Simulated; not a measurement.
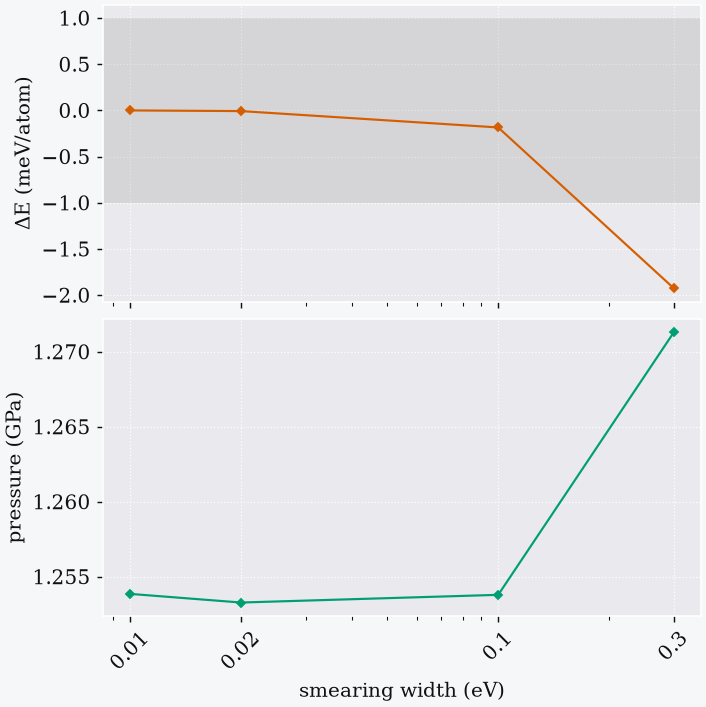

Scan of the smearing width.
- system: NbAs$_{2}$ (C2/m, 6 atoms in the cell)
- method: DFT r2SCAN, scalar-relativistic, plane waves, PAW; cutoff 500 eV, 12×12×6 k-mesh, Gaussian smearing
ΔE is the free energy less its value at the smallest setting, 0.01 eV.
Dashed lines or grey bands mark the tolerance: 1 meV/atom.
The atoms sit off their equilibrium sites.

Q: What is enough for the free energy to 1 meV/atom?

A: The free energy is within 1 meV/atom of the smallest setting's value from 0.1 eV down. It is off by −1.9 meV/atom at 0.3 eV. The free energy falls with the width because it holds the −TS term of the fractional occupations.

Q: And the pressure, to 0.1 GPa?

A: The pressure is within 0.1 GPa of the smallest setting's value at every setting shown, 0.3 eV included. The largest deviation is 0.02 GPa.

Cost: 4 timed runs behind this (r2SCAN single point; inputs of 6 atoms) took 3.3 to 6.6 min of wall time each, on one thread of Intel Xeon at 2.5 GHz (Skylake/Cascade Lake). The hosts were shared, so the times are rough. The program was a development build.
